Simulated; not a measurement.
ZrO2

The calculation's input:

```
crystal:
  lattice:
    - [-2.0291939393, 2.0291939393, 5.1695744797]
    - [2.0291939393, -2.0291939393, 5.1695744797]
    - [2.0291939393, 2.0291939393, -5.1695744797]
  atoms:
    - { symbol: Zr, position: [0.0, 0.0, 0.0] }
    - { symbol: Zr, position: [0.75, 0.25, 0.5] }
    - { symbol: O, position: [0.7986006751, 0.7986006751, 0.0] }
    - { symbol: O, position: [0.2013993249, 0.2013993249, 0.0] }
    - { symbol: O, position: [0.9513993249, 0.4513993249, 0.5] }
    - { symbol: O, position: [0.5486006751, 0.0486006751, 0.5] }
basis:
  ecutwfc: 520.0
kpoints:
  mp_grid: { grid: [8, 8, 8] }
hamiltonian:
  xc: pbesol
  pseudopotentials: { kind: paw }
scf:
  occupations: { method: gaussian, width: 0.05 }
output:
  forces: true
  stress: true
  eigenvalues: true
  write_density: true
  write_potential: true
  elf: true
  volumetric_format: npy
```

Launched as:

```sh
dft run input.yaml --threads 2 --pin off --max-ram 4096MiB --backend cpu --events-out ev --progress --plain --runs-dir out
```

Below, planes, directions and counts refer to the conventional cell (a = 4.06 Å, b = 4.06 Å, c = 10.34 Å, α = 90.00°, β = 90.00°, γ = 90.00°).

Space group I4₁/amd; a structure from a database of computed crystals, not necessarily the ambient phase; changed on purpose from its base cell (shift of O3 along [0 0 1], its symmetry partners moved alike: +0.000 A in the relaxed cell; c/a of the conventional cell at fixed volume 2.5476); not relaxed (largest force 0.6 eV/Å).

Level of theory: DFT PBEsol, scalar-relativistic, plane waves, PAW.

The density is the valence pseudo-density of a PAW calculation; it isn't the true density close to the nuclei.

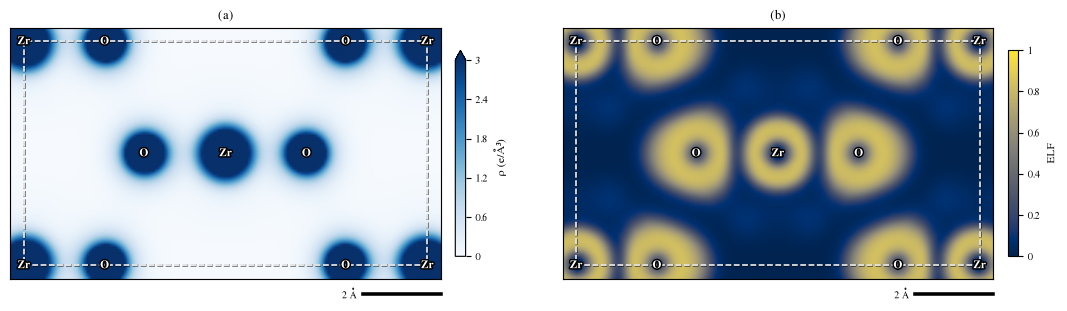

Figure 1. (a) valence electron density; (b) ELF on the (110) plane of the conventional cell.

What do the fields say about this system?

- Atoms in the plane: Zr and O.
- Zr–O (2.08 Å): ρ is about 0.71 e/Å³ halfway; the ELF peaks at about 0.80 in the valence shell of O, 0.6 Å from its nucleus, and drops to about 0.20 between the two atoms; no shared electron pair shows on this line.
- Between the atoms the lowest density in this plane is 0.01 e/Å³.
- The features right at Zr lie inside the PAW spheres, where the map follows smoothed inner orbitals and isn't to be read closely.

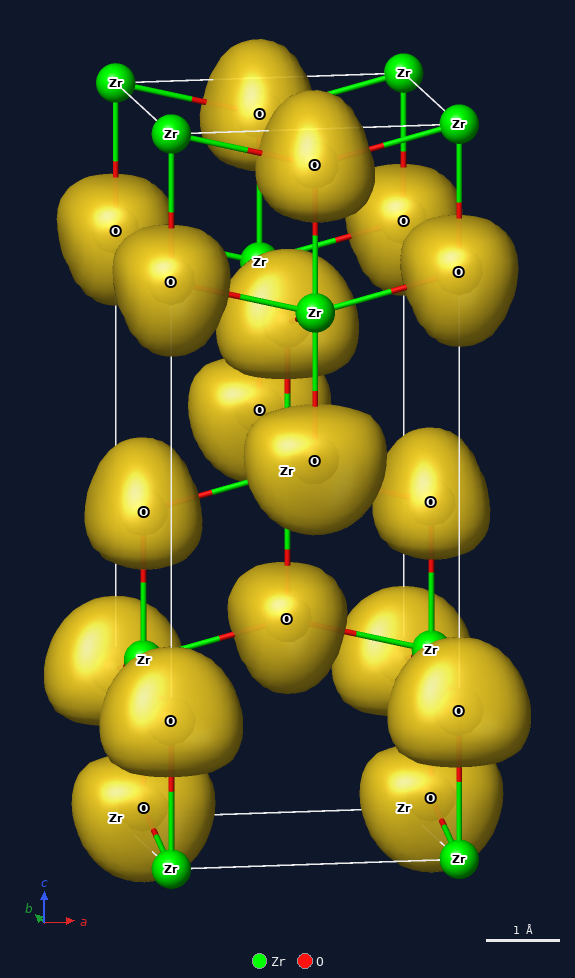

Figure 2. Isosurface of the electron localisation function at 0.65 (yellow), seen slightly off an axis. Core shells and regions of very low density are left out. Sticks mark near contacts.

What do the ELF domains correspond to?

The ELF exceeds this value in eight regions wrapped around O (the valence shell of each), counted in one cell of 12 atoms. Any copies at cell faces, edges or corners count once.

Does the calculation give a band gap?

It is gapped, with a Kohn–Sham gap of 3.7 eV on the k-point mesh (the band edges may lie off the mesh, which would make the gap smaller).

Time and hardware: the PBEsol single point behind this (6 atoms in its input) took 15 s (wall time) on 2 threads of Arm Neoverse N1, with a peak memory of 0.5 GiB. The host was shared with other jobs. The program was a development build.
